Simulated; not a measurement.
**C3H6FNSi: one molecule under many settings**

Aim: run C3H6FNSi under a spread of inputs, and see what each costs and gives.

Computed with an electronic-structure code, Gaussian basis. Level: the settings change from run to run.

## Step 1: The relaxed structure

The geometry comes from an earlier relaxation with PBE0-D4 in a triple-zeta def2 set; it is a stationary point, not always the lowest conformer.

SMILES `CC[Si]1(F)C=N1`, 12 atoms, charge 0, spin multiplicity 1.

Atoms are counted from 1 here; the program's logs count them from 0.

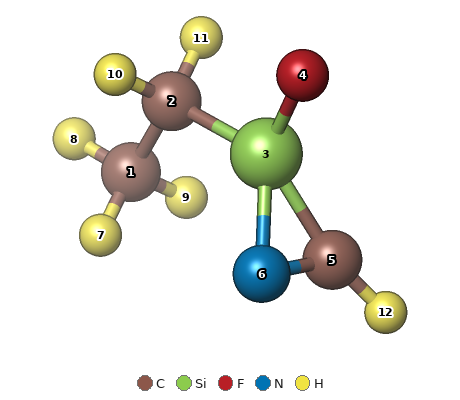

The structure; carbon brown, silicon green, fluorine red, nitrogen blue, hydrogen yellow; atoms are numbered from 1 in the order of the file.

Coordinates:

```
C     1.1912    0.1559   -1.0403
C     0.8249   -0.7231    0.1515
Si   -0.7826   -0.2544    0.9345
F    -1.0625   -1.2051    2.1813
C    -2.0646    0.7437    0.2640
N    -1.3046    1.4185    1.0633
H     1.2569    1.2073   -0.7541
H     2.1557   -0.1384   -1.4591
H     0.4465    0.0802   -1.8357
H     1.5920   -0.6661    0.9319
H     0.7716   -1.7783   -0.1355
H    -2.9474    1.1049   -0.2679
```

## Step 2: B3LYP5/cc-pVDZ

Options: unrestricted orbitals, atoms shaken by 0.08 Å.

in.yaml

```yaml
crystal:
  periodic: [false, false, false]
  atoms:
    - {symbol: C, position_ang: [1.226137, 0.076770, -1.063888]}
    - {symbol: C, position_ang: [0.930987, -0.674659, 0.149301]}
    - {symbol: Si, position_ang: [-0.723841, -0.218201, 0.887032]}
    - {symbol: F, position_ang: [-1.006068, -1.248194, 2.225271]}
    - {symbol: C, position_ang: [-2.051180, 0.810237, 0.170830]}
    - {symbol: N, position_ang: [-1.272722, 1.328589, 1.052560]}
    - {symbol: H, position_ang: [1.251828, 1.187965, -0.836431]}
    - {symbol: H, position_ang: [2.114066, -0.146727, -1.572179]}
    - {symbol: H, position_ang: [0.471388, 0.058576, -1.732983]}
    - {symbol: H, position_ang: [1.665834, -0.758298, 0.797800]}
    - {symbol: H, position_ang: [0.683729, -1.856959, -0.140804]}
    - {symbol: H, position_ang: [-2.881831, 1.143262, -0.397457]}
basis:
  gaussian: {orbitals: cc-pVDZ}
magnetization: {spin_polarized: true, initial_magnetization: 0}
hamiltonian: {xc: {name: B3LYP5}}
output: {forces: true}
```

Command:

```bash
$ dft run in.yaml --threads 4 --pin off --events-out ev --progress --plain --max-ram 10444MiB
```

Standard output, shortened:

```text
Functional definition: B3LYP5
  name "B3LYP5"
  cite "Stephens, Devlin, Chabalowski & Frisch, J. Phys. Chem. 98, 11623 (1994) doi:10.1021/j100096a001"
  cite "Becke, Phys. Rev. A 38, 3098 (1988) doi:10.1103/PhysRevA.38.3098"
  cite "Lee, Yang & Parr, Phys. Rev. B 37, 785 (1988) doi:10.1103/PhysRevB.37.785"
  cite "Vosko, Wilk & Nusair, Can. J. Phys. 58, 1200 (1980) doi:10.1139/p80-159"
[...]
1100 factors; integrals over basis functions are off by at most 1.4e-3 eV
[...]
mean field -15287.09017488 eV, -561.7902019649 hartree, gradient 4.7e-5 eV, S^2 0.000000; 0 other end points of the search recorded, 0 dependent functions left out
[...]
reference -15287.09041081 eV, -561.7902106352 hartree; 27, 27 occupied and 91, 91 virtual orbitals, 1100 factors
Total energy: -15287.09041081 eV, -561.7902106352 hartree
Atom 0 at     1.226137     0.076770    -1.063888 Å, force     1.236942     3.364615     1.716734 eV/Å
Atom 1 at     0.930987    -0.674659     0.149301 Å, force    -5.227516    -3.939046    -2.876712 eV/Å
Atom 2 at    -0.723841    -0.218201     0.887032 Å, force     0.195768    -4.148696     0.504099 eV/Å
Atom 3 at    -1.006068    -1.248194     2.225271 Å, force     0.200065     1.005914    -1.340210 eV/Å
Atom 4 at    -2.051180     0.810237     0.170830 Å, force     2.043361    -2.734582     0.555019 eV/Å
Atom 5 at    -1.272722     1.328589     1.052560 Å, force    -1.151230     5.113086     1.141358 eV/Å
Atom 6 at     1.251828     1.187965    -0.836431 Å, force     0.385655    -0.682534    -0.008904 eV/Å
Atom 7 at     2.114066    -0.146727    -1.572179 Å, force     1.850196    -0.674611    -0.749630 eV/Å
Atom 8 at     0.471388     0.058576    -1.732983 Å, force    -3.031996    -0.506214    -2.767909 eV/Å
Atom 9 at     1.665834    -0.758298     0.797800 Å, force     3.973904    -0.187013     3.795687 eV/Å
Atom 10 at     0.683729    -1.856959    -0.140804 Å, force     0.715155     2.470552     0.581073 eV/Å
Atom 11 at    -2.881831     1.143262    -0.397457 Å, force    -1.190304     0.918529    -0.550605 eV/Å
Dipole moment:     0.183962    -0.074614    -0.551569 e Å
```

It took 2.2 s on 4 threads of Intel Xeon Platinum 8375C at 2.90GHz, shared host; peak memory 0.36 GiB.

Largest force 7.150 eV/Å, dipole 2.82 D, ⟨S²⟩ 0.000.

## Step 3: RPBE/STO-3G

in.yaml

```yaml
crystal:
  periodic: [false, false, false]
  atoms:
    - {symbol: C, position_ang: [1.191223, 0.155887, -1.040349]}
    - {symbol: C, position_ang: [0.824851, -0.723123, 0.151476]}
    - {symbol: Si, position_ang: [-0.782598, -0.254443, 0.934486]}
    - {symbol: F, position_ang: [-1.062484, -1.205139, 2.181311]}
    - {symbol: C, position_ang: [-2.064589, 0.743666, 0.264003]}
    - {symbol: N, position_ang: [-1.304578, 1.418454, 1.063339]}
    - {symbol: H, position_ang: [1.256867, 1.207341, -0.754098]}
    - {symbol: H, position_ang: [2.155737, -0.138412, -1.459119]}
    - {symbol: H, position_ang: [0.446477, 0.080160, -1.835682]}
    - {symbol: H, position_ang: [1.592000, -0.666072, 0.931912]}
    - {symbol: H, position_ang: [0.771592, -1.778300, -0.135530]}
    - {symbol: H, position_ang: [-2.947397, 1.104882, -0.267851]}
basis:
  gaussian: {orbitals: STO-3G}
hamiltonian: {xc: {name: RPBE}}
output: {forces: true}
```

Launched as before.

Standard output, shortened:

```text
Functional definition: RPBE
  name "RPBE"
  cite "Hammer, Hansen & Nørskov, Phys. Rev. B 59, 7413 (1999) doi:10.1103/PhysRevB.59.7413"
  cite "Perdew, Burke & Ernzerhof, Phys. Rev. Lett. 77, 3865 (1996) doi:10.1103/PhysRevLett.77.3865"
[...]
536 factors; integrals over basis functions are off by at most 3.8e-5 eV
[...]
mean field -15102.98010565 eV, -555.0242817149 hartree, gradient 3.6e-5 eV, S^2 0.000000; 0 other end points of the search recorded, 0 dependent functions left out
[...]
reference -15102.98012913 eV, -555.0242825778 hartree; 27, 27 occupied and 13, 13 virtual orbitals, 536 factors
Total energy: -15102.98012913 eV, -555.0242825778 hartree
Atom 0 at     1.191223     0.155887    -1.040349 Å, force     0.243913     0.129316    -0.371714 eV/Å
Atom 1 at     0.824851    -0.723123     0.151476 Å, force     0.028876    -0.279835     0.235369 eV/Å
Atom 2 at    -0.782598    -0.254443     0.934486 Å, force     0.439093    -1.397516    -1.213953 eV/Å
Atom 3 at    -1.062484    -1.205139     2.181311 Å, force    -0.584873    -1.363207     1.918577 eV/Å
Atom 4 at    -2.064589     0.743666     0.264003 Å, force    -1.905120    -2.227843    -2.235560 eV/Å
Atom 5 at    -1.304578     1.418454     1.063339 Å, force     1.678481     4.950283     2.846358 eV/Å
Atom 6 at     1.256867     1.207341    -0.754098 Å, force     0.069997     0.661029     0.201832 eV/Å
Atom 7 at     2.155737    -0.138412    -1.459119 Å, force     0.618933    -0.151425    -0.298842 eV/Å
Atom 8 at     0.446477     0.080160    -1.835682 Å, force    -0.454269    -0.074059    -0.493923 eV/Å
Atom 9 at     1.592000    -0.666072     0.931912 Å, force     0.520807     0.094652     0.268545 eV/Å
Atom 10 at     0.771592    -1.778300    -0.135530 Å, force     0.068192    -0.528760    -0.320397 eV/Å
Atom 11 at    -2.947397     1.104882    -0.267851 Å, force    -0.724029     0.187363    -0.536290 eV/Å
Dipole moment:     0.122641    -0.380202    -0.200074 e Å
```

It took 0.55 s on 4 threads of Intel Xeon Platinum 8375C at 2.90GHz, shared host.

Largest force 5.952 eV/Å, dipole 2.15 D.

## Step 4: SPW92/cc-pVDZ

This run has charge +1, multiplicity 2.

Edit in.yaml of step 3 so:

```diff
@@ -16,4 +16,6 @@
 basis:
-  gaussian: {orbitals: STO-3G}
-hamiltonian: {xc: {name: RPBE}}
+  gaussian: {orbitals: cc-pVDZ}
+total_charge: 1
+magnetization: {spin_polarized: true, initial_magnetization: 1}
+hamiltonian: {xc: {name: SPW92}}
 output: {forces: true}
```

Same command.

Standard output, shortened:

```text
Functional definition: SPW92
  name "SPW92"
  cite "Dirac, Proc. Camb. Phil. Soc. 26, 376 (1930) doi:10.1017/S0305004100016108"
  cite "Slater, Phys. Rev. 81, 385 (1951) doi:10.1103/PhysRev.81.385"
  cite "Perdew & Wang, Phys. Rev. B 45, 13244 (1992) doi:10.1103/PhysRevB.45.13244"
[...]
1460 factors; their error is unknown
[...]
mean field -15193.40217264 eV, -558.3472313867 hartree, gradient 4.2e-5 eV, S^2 0.751720; 5 other end points of the search recorded, 0 dependent functions left out
[...]
reference -15193.40220727 eV, -558.3472326594 hartree; 27, 26 occupied and 91, 92 virtual orbitals, 1460 factors
Total energy: -15193.40220727 eV, -558.3472326594 hartree
Atom 0 at     1.191223     0.155887    -1.040349 Å, force    -0.409694    -0.289982     0.613071 eV/Å
Atom 1 at     0.824851    -0.723123     0.151476 Å, force    -0.690517     0.944299    -0.913257 eV/Å
Atom 2 at    -0.782598    -0.254443     0.934486 Å, force     4.425681    -3.271698     0.749494 eV/Å
Atom 3 at    -1.062484    -1.205139     2.181311 Å, force    -0.686993    -0.163029     0.584576 eV/Å
Atom 4 at    -2.064589     0.743666     0.264003 Å, force    -0.363227     4.210299     1.259771 eV/Å
Atom 5 at    -1.304578     1.418454     1.063339 Å, force    -1.972074    -0.790712    -1.653302 eV/Å
Atom 6 at     1.256867     1.207341    -0.754098 Å, force     0.129013     0.651253     0.139200 eV/Å
Atom 7 at     2.155737    -0.138412    -1.459119 Å, force     0.513470    -0.191623    -0.197032 eV/Å
Atom 8 at     0.446477     0.080160    -1.835682 Å, force    -0.351676    -0.070602    -0.556495 eV/Å
Atom 9 at     1.592000    -0.666072     0.931912 Å, force     0.329581    -0.001737     0.746564 eV/Å
Atom 10 at     0.771592    -1.778300    -0.135530 Å, force    -0.100003    -0.733515    -0.050126 eV/Å
Atom 11 at    -2.947397     1.104882    -0.267851 Å, force    -0.823561    -0.292954    -0.722466 eV/Å
Dipole moment:    -0.359743     0.243747    -0.494730 e Å
```

Wall time 1.4 s (4 threads of Intel Xeon Platinum 8375C at 2.90GHz, shared host).

Largest force 5.554 eV/Å, ⟨S²⟩ 0.752.

## Step 5: wPBEh/def2-mTZVP

Options: charge -1, multiplicity 2, atoms shaken by 0.15 Å.

in.yaml

```yaml
crystal:
  periodic: [false, false, false]
  atoms:
    - {symbol: C, position_ang: [1.083212, 0.272551, -1.049610]}
    - {symbol: C, position_ang: [0.570733, -0.600149, 0.350795]}
    - {symbol: Si, position_ang: [-0.844895, -0.103051, 0.916774]}
    - {symbol: F, position_ang: [-1.257453, -1.161097, 2.187746]}
    - {symbol: C, position_ang: [-1.989739, 0.712105, 0.415855]}
    - {symbol: N, position_ang: [-1.191760, 1.512645, 1.030384]}
    - {symbol: H, position_ang: [1.372383, 1.374082, -0.746831]}
    - {symbol: H, position_ang: [2.099681, 0.020704, -1.260604]}
    - {symbol: H, position_ang: [0.782831, -0.123909, -1.775260]}
    - {symbol: H, position_ang: [1.462002, -0.404394, 0.851399]}
    - {symbol: H, position_ang: [0.536413, -1.901811, 0.043508]}
    - {symbol: H, position_ang: [-3.199785, 1.024658, -0.308490]}
basis:
  gaussian: {orbitals: def2-mTZVP}
total_charge: -1
magnetization: {spin_polarized: true, initial_magnetization: 1}
hamiltonian: {xc: {name: wPBEh}}
```

Same command.

Standard output, shortened:

```text
Functional definition: wPBEh
  name "wPBEh"
  cite "Heyd, Scuseria & Ernzerhof, J. Chem. Phys. 118, 8207 (2003) doi:10.1063/1.1564060"
  cite "Krukau, Vydrov, Izmaylov & Scuseria, J. Chem. Phys. 125, 224106 (2006) doi:10.1063/1.2404663"
  cite "Heyd & Scuseria, J. Chem. Phys. 120, 7274 (2004) doi:10.1063/1.1668634"
  cite "Ernzerhof & Perdew, J. Chem. Phys. 109, 3313 (1998) doi:10.1063/1.476928"
  cite "Perdew, Burke & Ernzerhof, Phys. Rev. Lett. 77, 3865 (1996) doi:10.1103/PhysRevLett.77.3865"
  parent pbe
[...]
1320 factors; their error is unknown
135 factors; integrals over basis functions are off by at most 3.0e-7 eV
[...]
mean field -15278.12711166 eV, -561.4608154670 hartree, gradient 4.1e-5 eV, S^2 0.754834; 2 other end points of the search recorded, 0 dependent functions left out
reference -15278.12715571 eV, -561.4608170859 hartree; 28, 27 occupied and 107, 108 virtual orbitals, 1320 factors
Total energy: -15278.12715571 eV, -561.4608170859 hartree
```

Run time: 3.9 s. Hardware: 4 threads of Intel Xeon Platinum 8375C at 2.90GHz, shared host; peak memory 0.57 GiB.

⟨S²⟩ 0.755.

## Step 6: BHLYP/aug-cc-pVTZ

Options: multiplicity 3, restricted open-shell orbitals, atoms shaken by 0.03 Å, D3(BJ) with three-body dispersion.

in.yaml

```yaml
crystal:
  periodic: [false, false, false]
  atoms:
    - {symbol: C, position_ang: [1.154574, 0.161941, -1.070919]}
    - {symbol: C, position_ang: [0.840476, -0.726663, 0.140893]}
    - {symbol: Si, position_ang: [-0.816667, -0.274056, 0.935529]}
    - {symbol: F, position_ang: [-1.045209, -1.197977, 2.190737]}
    - {symbol: C, position_ang: [-2.055179, 0.700742, 0.259696]}
    - {symbol: N, position_ang: [-1.341035, 1.454076, 1.055067]}
    - {symbol: H, position_ang: [1.206137, 1.171276, -0.801507]}
    - {symbol: H, position_ang: [2.155584, -0.062516, -1.434971]}
    - {symbol: H, position_ang: [0.431535, 0.054608, -1.815614]}
    - {symbol: H, position_ang: [1.612465, -0.698085, 0.928689]}
    - {symbol: H, position_ang: [0.764306, -1.777852, -0.143176]}
    - {symbol: H, position_ang: [-2.936422, 1.122065, -0.274578]}
basis:
  gaussian: {orbitals: aug-cc-pVTZ}
magnetization: {spin_polarized: false, initial_magnetization: 2}
hamiltonian: {xc: {name: BHLYP}, dispersion: d3bjatm}
```

Same command.

Standard output:

```text
Functional definition: BHLYP
  name "BHLYP"
  cite "Becke, J. Chem. Phys. 98, 1372 (1993) doi:10.1063/1.464304"
  cite "Becke, Phys. Rev. A 38, 3098 (1988) doi:10.1103/PhysRevA.38.3098"
  cite "Lee, Yang & Parr, Phys. Rev. B 37, 785 (1988) doi:10.1103/PhysRevB.37.785"
  parameter a = 0.5
  exchange = (1 - a)*b88_x + a*exact_x
  correlation = lyp_c
1886 factors; their error is unknown
mean field evaluation 1: about -15279.7417 eV, gradient 6.7e1 eV
mean field evaluation 2: about -15270.2135 eV, gradient 7.8e1 eV
mean field evaluation 4: about -15289.4465 eV, gradient 6.1e0 eV
mean field evaluation 8: about -15289.5849 eV, gradient 1.9e-1 eV
mean field evaluation 16: about -15289.6809 eV, gradient 6.5e-4 eV
mean field evaluation 32: about -15033.8995 eV, gradient 2.4e2 eV
mean field -15289.68093677 eV, -561.8854107084 hartree, gradient 4.5e-5 eV, S^2 2.000000; 0 other end points of the search recorded, 0 dependent functions left out
reference -15289.68117132 eV, -561.8854193280 hartree; 28, 26 occupied and 390, 392 virtual orbitals, 1886 factors
Total energy: -15290.05379808 eV, -561.8991131087 hartree
```

Run time: 29 s. Hardware: 4 threads of Intel Xeon Platinum 8375C at 2.90GHz, shared host; peak memory 3.1 GiB.

(Part 1 of 2 ends here.)
